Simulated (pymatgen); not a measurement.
# KI with part of its I replaced by Cl

KI, cubic, space group Pm3̄m (No. 221); a = 4.291 Å (computed by DFT). Kinematic patterns for neutrons of 1.494 Å, with 50 % of the I atoms replaced at random by Cl. Each pattern is scaled to its strongest line.

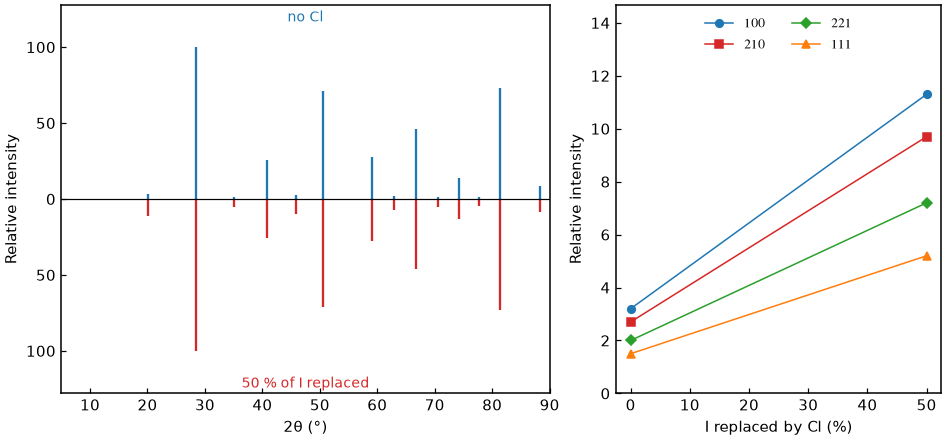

(100) at 20.05° changes most, from 3 % of the strongest line to 11 %. For neutrons I has a scattering length of 5.3 fm and Cl one of 9.6 fm, so the site's average goes to 7.4 fm. The cell was kept fixed, so the lines stay where they are; in a real solid solution the lattice constants would change too and shift them. This is not the usual form of KI, which has the space group Fm3̄m.

Run times and hardware (pymatgen, neutron powder pattern, KI): 2 runs, 1.9 s each, on 1 thread of Arm Neoverse N1, shared host.
